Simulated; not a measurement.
# Preparing HfP2O7 (P-1) as a host crystal, part 3 of 4

Before any defect goes in: HfP2O7 (P-1) at rest, and how it screens a charge.

Plane-wave PAW DFT, PBEsol; relaxation of the host's cell and atoms; PAW set soft_1 (the session's first sound run).

So far. Step 3 (Dielectric tensors of the host): The principal values of the electronic dielectric tensor are 2.68, 2.80 and 2.93. The principal values of the static dielectric tensor are 6.71, 7.57 and 8.17.

**6. Defect free supercell relaxed from its symmetric sites**

This cell, the one that will hold the defects, is built from the relaxed host. Its coarser k-points can move the atoms a little, so it is relaxed from the symmetric sites, as the reference for the test of stability.

This step: plane-wave PAW DFT, PBEsol; relaxation of the defect-free supercell from its symmetric sites; PAW set soft_1.

Contents of pristine.symmetric/input.yaml:

```yaml
crystal:
  lattice:
    - [3.1612825454, 6.8959811992, -0.0077101195]
    - [-6.9500629078, 6.862237442, 0.0104790769]
    - [-0.6441564395, -0.4415716969, 8.4384748099]
  atoms:
    - { symbol: Hf, position: [0.0, 0.0, 0.0] }
    - { symbol: Hf, position: [0.5, 0.5, 0.0] }
    - { symbol: Hf, position: [0.0, 0.5, 0.5] }
    - { symbol: Hf, position: [0.5, 0.0, 0.5] }
    - { symbol: P, position: [0.3125829477, 0.8198524297, 0.7600230662] }
    - { symbol: P, position: [0.8125829477, 0.3198524297, 0.7600230662] }
    - { symbol: P, position: [0.43879593, 0.3126212309, 0.6890951109] }
    - { symbol: P, position: [0.93879593, 0.8126212309, 0.6890951109] }
    - { symbol: P, position: [0.06120407, 0.1873787691, 0.3109048891] }
    - { symbol: P, position: [0.56120407, 0.6873787691, 0.3109048891] }
    - { symbol: P, position: [0.1874170523, 0.6801475703, 0.2399769338] }
    - { symbol: P, position: [0.6874170523, 0.1801475703, 0.2399769338] }
    - { symbol: O, position: [0.2476314729, 0.9242839768, 0.892516095] }
    - { symbol: O, position: [0.7476314729, 0.4242839768, 0.892516095] }
    - { symbol: O, position: [0.4144263494, 0.3595149656, 0.8593386367] }
    - { symbol: O, position: [0.9144263494, 0.8595149656, 0.8593386367] }
    - { symbol: O, position: [0.3969238108, 0.6616858094, 0.8228645361] }
    - { symbol: O, position: [0.8969238108, 0.1616858094, 0.8228645361] }
    - { symbol: O, position: [0.4658779786, 0.152134425, 0.6721901893] }
    - { symbol: O, position: [0.9658779786, 0.652134425, 0.6721901893] }
    - { symbol: O, position: [0.4428242468, 0.8620467455, 0.6575286773] }
    - { symbol: O, position: [0.9428242468, 0.3620467455, 0.6575286773] }
    - { symbol: O, position: [0.1292477803, 0.8348884645, 0.6409344852] }
    - { symbol: O, position: [0.6292477803, 0.3348884645, 0.6409344852] }
    - { symbol: O, position: [0.282464991, 0.4108614352, 0.5718625111] }
    - { symbol: O, position: [0.782464991, 0.9108614352, 0.5718625111] }
    - { symbol: O, position: [0.217535009, 0.0891385648, 0.4281374889] }
    - { symbol: O, position: [0.717535009, 0.5891385648, 0.4281374889] }
    - { symbol: O, position: [0.3707522197, 0.6651115355, 0.3590655148] }
    - { symbol: O, position: [0.8707522197, 0.1651115355, 0.3590655148] }
    - { symbol: O, position: [0.0571757532, 0.6379532545, 0.3424713227] }
    - { symbol: O, position: [0.5571757532, 0.1379532545, 0.3424713227] }
    - { symbol: O, position: [0.0341220214, 0.347865575, 0.3278098107] }
    - { symbol: O, position: [0.5341220214, 0.847865575, 0.3278098107] }
    - { symbol: O, position: [0.1030761892, 0.8383141906, 0.1771354639] }
    - { symbol: O, position: [0.6030761892, 0.3383141906, 0.1771354639] }
    - { symbol: O, position: [0.0855736506, 0.1404850344, 0.1406613633] }
    - { symbol: O, position: [0.5855736506, 0.6404850344, 0.1406613633] }
    - { symbol: O, position: [0.2523685271, 0.5757160232, 0.107483905] }
    - { symbol: O, position: [0.7523685271, 0.0757160232, 0.107483905] }
basis:
  ecutwfc: 420
  xc_grid: 2
hamiltonian:
  xc: pbesol
  pseudopotentials: { kind: paw, paw: { folder: soft_1 }, xc_functional: pbe }
kpoints:
  mp_grid: { grid: [1, 1, 1], shift: [0.25, 0.25, 0.25] }
scf:
  occupations: { method: fermi_dirac, width: 0.01 }
  max_iter: 80
output:
  forces: true
relax:
  f_tol: 0.01
  max_steps: 60
  escape_saddle: false
checkpoint:
  write: "../pristine.symmetric.run"
  compress: false
  write_wavefunctions: false
  write_every: 100000
```

On the command line:

```
dft run input.yaml --threads 8 --pin off --max-ram 15073MiB --backend cpu --events-out ev --progress --plain --runs-dir out
```

Numbers of over 12 decimals in the logs are rounded to 6 here.

Output:

```text
[...]
Crystal: 40 atoms, lattice volume = 587.405 Å³
Basis set: ecut = 420 eV, 11479 PW (Γ), exchange–correlation on 108×144×120 points (8 copies of the dense FFT grid, shifted against one another)
Bands: 196, of which v1, the nominal top of the filled ones, is band 156 counted from 1 (155 counted from 0)
Symmetry: 4 space group operations
[...]
k-points: 1
[...]
SCF iter   1: F=—  HF=-84100.141145 eV  |F-HF|=—  |Δ(HF+E_count)|=         —  Δρ=1.15e-1  dr2=1.64e2  ethr=3.10e-3  ⟨swp⟩=6.0  Hψ=807  notcnv=0  defer=14
[...]
SCF iter  11: F=-84056.326262 eV  HF=-84056.326262 eV  |F-HF|=4.67e-7  |Δ(HF+E_count)|=   8.45e-6  Δρ=1.70e-5  dr2=1.65e-6  ethr=8.01e-10  ⟨swp⟩=6.0  Hψ=687  notcnv=0
SCF 1 converged in 11 iterations: F = -84056.326262 eV  dr2 = 1.65e-6
[...]
relax step   1: F+E_penalty+E_count = -84056.32626182 eV  Δ(F+E_penalty+E_count) = +0.000e0 eV  max|allowed force component| = 2.837e-2 eV/Å  Δτ_max = 0.0000 Å  (11 SCF iters, dr2 threshold 2.50e-6 eV, accepted)
[...]
relax step   2: F+E_penalty+E_count = -84056.32653385 eV  Δ(F+E_penalty+E_count) = -2.720e-4 eV  max|allowed force component| = 2.242e-2 eV/Å  Δτ_max = 0.0021 Å  (5 SCF iters, accepted)
SCF iter   1: F=—  HF=-84056.326310 eV  |F-HF|=—  |Δ(HF+E_count)|=         —  Δρ=2.44e-4  dr2=1.98e-4  ethr=8.80e-7  ⟨swp⟩=5.0  Hψ=389  notcnv=0  defer=29
[...]
SCF iter   5: F=-84056.326791 eV  HF=-84056.326791 eV  |F-HF|=1.02e-8  |Δ(HF+E_count)|=   1.36e-7  Δρ=3.87e-6  dr2=7.90e-8  ethr=3.21e-11  ⟨swp⟩=6.0  Hψ=713  notcnv=0
SCF 3 converged in 5 iterations: F = -84056.326791 eV  dr2 = 7.90e-8
relax step   3: F+E_penalty+E_count = -84056.32679142 eV  Δ(F+E_penalty+E_count) = -2.576e-4 eV  max|allowed force component| = 9.341e-3 eV/Å  Δτ_max = 0.0042 Å  (5 SCF iters, accepted)
SCF converged after 5 iterations
Free energy (F): -84056.326791 eV
[...]
Internal energy: -84056.326791 eV  (E = F + TS)
E sigma→0 (E₀):  -84056.326791 eV
Fermi energy:    5.738699 eV
[...]
--- Forces (eV/Å), atoms counted from 1 ---
  atom   1  Hf     0.00000000     0.00000000     0.00000000
  atom   2  Hf     0.00000000     0.00000000     0.00000000
  atom   3  Hf     0.00000000     0.00000000     0.00000000
  atom   4  Hf     0.00000000     0.00000000     0.00000000
  atom   5  P      0.00632344     0.00738431     0.00698421
  atom   6  P      0.00632344     0.00738431     0.00698421
  atom   7  P      0.00934114     0.00544176    -0.00382475
  atom   8  P      0.00934114     0.00544176    -0.00382475
  atom   9  P     -0.00934114    -0.00544176     0.00382475
  atom  10  P     -0.00934114    -0.00544176     0.00382475
  atom  11  P     -0.00632344    -0.00738431    -0.00698421
  atom  12  P     -0.00632344    -0.00738431    -0.00698421
  atom  13  O     -0.00535397    -0.00009448    -0.00280075
  atom  14  O     -0.00535397    -0.00009448    -0.00280075
  atom  15  O      0.00090962    -0.00302425     0.00039026
  atom  16  O      0.00090962    -0.00302425     0.00039026
  atom  17  O      0.00369902    -0.00839828     0.00660314
  atom  18  O      0.00369902    -0.00839828     0.00660314
  atom  19  O     -0.00681948     0.00023571     0.00412926
  atom  20  O     -0.00681948     0.00023571     0.00412926
  atom  21  O     -0.00340736     0.00488366    -0.00385188
  atom  22  O     -0.00340736     0.00488366    -0.00385188
  atom  23  O     -0.00631185    -0.00601879    -0.00455989
  atom  24  O     -0.00631185    -0.00601879    -0.00455989
  atom  25  O     -0.00083435    -0.00159164     0.00241197
  atom  26  O     -0.00083435    -0.00159164     0.00241197
  atom  27  O      0.00083435     0.00159164    -0.00241197
  atom  28  O      0.00083435     0.00159164    -0.00241197
  atom  29  O      0.00631185     0.00601879     0.00455989
  atom  30  O      0.00631185     0.00601879     0.00455989
  atom  31  O      0.00340736    -0.00488366     0.00385188
  atom  32  O      0.00340736    -0.00488366     0.00385188
  atom  33  O      0.00681948    -0.00023571    -0.00412926
  atom  34  O      0.00681948    -0.00023571    -0.00412926
  atom  35  O     -0.00369902     0.00839828    -0.00660314
  atom  36  O     -0.00369902     0.00839828    -0.00660314
  atom  37  O     -0.00090962     0.00302425    -0.00039026
  atom  38  O     -0.00090962     0.00302425    -0.00039026
  atom  39  O      0.00535397     0.00009448     0.00280075
  atom  40  O      0.00535397     0.00009448     0.00280075
  max |Σ_I F_I| component: 3.55e-18 eV/Å
--- Relaxed structure (3 steps of the walk, 3 accepted, 0 SCFs on fresh bases) ---
  F+E_penalty+E_count = -84056.32679142 eV   max|allowed force component| = 9.341e-3 eV/Å
  atoms:
    - { symbol: Hf, position: [0, 0, 0] }
    - { symbol: Hf, position: [0.500000, 0.500000, 0] }
    - { symbol: Hf, position: [8.326672684688674e-17, 0.500000, 0.500000] }
    - { symbol: Hf, position: [0.5, 1.0408340855860843e-17, 0.500000] }
    - { symbol: P, position: [0.312433, 0.819841, 0.759914] }
    - { symbol: P, position: [0.812433, 0.319841, 0.759914] }
    - { symbol: P, position: [0.438763, 0.312641, 0.689138] }
    - { symbol: P, position: [0.938763, 0.812641, 0.689138] }
    - { symbol: P, position: [0.061237, 0.187359, 0.310862] }
    - { symbol: P, position: [0.561237, 0.687359, 0.310862] }
    - { symbol: P, position: [0.187567, 0.680159, 0.240086] }
    - { symbol: P, position: [0.687567, 0.180159, 0.240086] }
    - { symbol: O, position: [0.247700, 0.924321, 0.892420] }
    - { symbol: O, position: [0.747700, 0.424321, 0.892420] }
    - { symbol: O, position: [0.414544, 0.359536, 0.859448] }
    - { symbol: O, position: [0.914544, 0.859536, 0.859448] }
    - { symbol: O, position: [0.396143, 0.661643, 0.822617] }
    - { symbol: O, position: [0.896143, 0.161643, 0.822617] }
    - { symbol: O, position: [0.465859, 0.152101, 0.672257] }
    - { symbol: O, position: [0.965859, 0.652101, 0.672257] }
    - { symbol: O, position: [0.442789, 0.861785, 0.657427] }
    - { symbol: O, position: [0.942789, 0.361785, 0.657427] }
    - { symbol: O, position: [0.129019, 0.835024, 0.640786] }
    - { symbol: O, position: [0.629019, 0.335024, 0.640786] }
    - { symbol: O, position: [0.282305, 0.410988, 0.572080] }
    - { symbol: O, position: [0.782305, 0.910988, 0.572080] }
    - { symbol: O, position: [0.217695, 0.089012, 0.427920] }
    - { symbol: O, position: [0.717695, 0.589012, 0.427920] }
    - { symbol: O, position: [0.370981, 0.664976, 0.359214] }
    - { symbol: O, position: [0.870981, 0.164976, 0.359214] }
    - { symbol: O, position: [0.057211, 0.638215, 0.342573] }
    - { symbol: O, position: [0.557211, 0.138215, 0.342573] }
    - { symbol: O, position: [0.034141, 0.347899, 0.327743] }
    - { symbol: O, position: [0.534141, 0.847899, 0.327743] }
    - { symbol: O, position: [0.103857, 0.838357, 0.177383] }
    - { symbol: O, position: [0.603857, 0.338357, 0.177383] }
    - { symbol: O, position: [0.085456, 0.140464, 0.140552] }
    - { symbol: O, position: [0.585456, 0.640464, 0.140552] }
    - { symbol: O, position: [0.252300, 0.575679, 0.107580] }
    - { symbol: O, position: [0.752300, 0.075679, 0.107580] }
```

Elapsed: 5 s, on 8 threads of AMD EPYC 7B13 (Zen 3), shared host; peak memory 1 GiB; 30 s of CPU time.

Relaxation path:

| step | energy less that of the first step (eV) | largest force component (eV/Å) |
| --- | --- | --- |
| 1 | 0.0000 | 0.0284 |
| 2 | -0.0003 | 0.0224 |
| 3 | -0.0005 | 0.0093 |

Forces are held to the 4 operations that the run works with; a distortion that breaks them can't arise in this run.

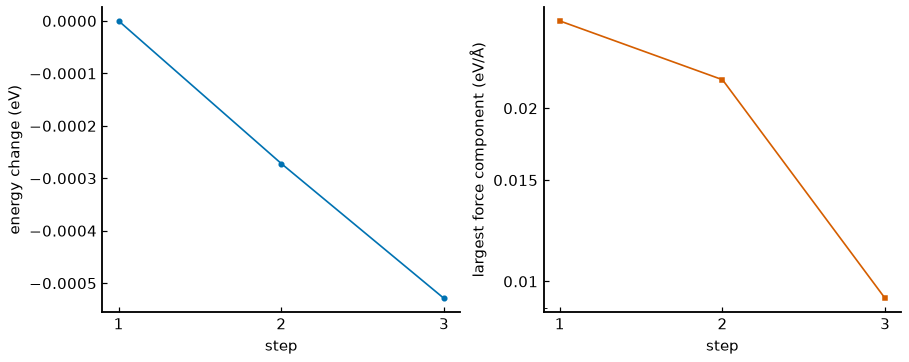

Energy and largest force along the relaxation.

The relaxed structure:

```xyz
40
Lattice="3.1613 6.8960 -0.0077 -6.9501 6.8622 0.0105 -0.6442 -0.4416 8.4385" Properties=species:S:1:pos:R:3 pbc="T T T"
Hf    0.0000    0.0000    0.0000
Hf   -1.8944    6.8791    0.0014
Hf   -3.7971    3.2103    4.2245
Hf    1.2586    3.2272    4.2154
P    -5.1998    7.4449    6.4187
P    -0.1441    7.4618    6.4096
P    -1.2297    4.8668    5.8152
P    -3.1241   11.7459    5.8165
P    -1.3088    1.5707    2.6247
P    -3.2032    8.4498    2.6261
P    -4.2888    5.8549    2.0316
P     0.7668    5.8717    2.0225
O    -6.2159    7.6570    7.5384
O    -1.1602    7.6738    7.5293
O    -1.7419    4.9464    7.2530
O    -3.6363   11.8255    7.2544
O    -3.8760    6.9089    6.9455
O     1.1796    6.9258    6.9364
O    -0.0174    3.9595    5.6708
O    -1.9118   10.8386    5.6722
O    -5.0132    8.6769    5.5533
O     0.0425    8.6938    5.5442
O    -5.8084    6.3369    5.4150
O    -0.7527    6.3538    5.4059
O    -2.3325    4.5144    4.8296
O    -4.2268   11.3936    4.8310
O    -0.2061    1.9231    3.6102
O    -2.1005    8.8022    3.6116
O    -3.6802    6.9629    3.0353
O     1.3754    6.9798    3.0262
O    -4.4754    4.6228    2.8970
O     0.5802    4.6397    2.8879
O    -2.5211    2.4781    2.7690
O    -4.4155    9.3572    2.7704
O    -5.6126    6.3909    1.5048
O    -0.5569    6.4077    1.4957
O    -0.7966    1.4911    1.1869
O    -2.6910    8.3702    1.1882
O    -3.2727    5.6428    0.9119
O     1.7830    5.6597    0.9028
```

[end of part 3 of 4]

[Logs are printed without paths, hosts, clocks, repeated set-up lines and the standing remarks that a program may print on its own settings, such as how far it seeks lower states.]

[Hosts, paths, dates, database ids (printed as entryN), source tags and the programs' standing remarks are cut or masked in the printed files.]

[Runs of the host that timed out are not shown.]

[For some hosts the program warned that the k-mesh of the response run may be too coarse for force constants and the static dielectric constant; such warnings are not always shown.]
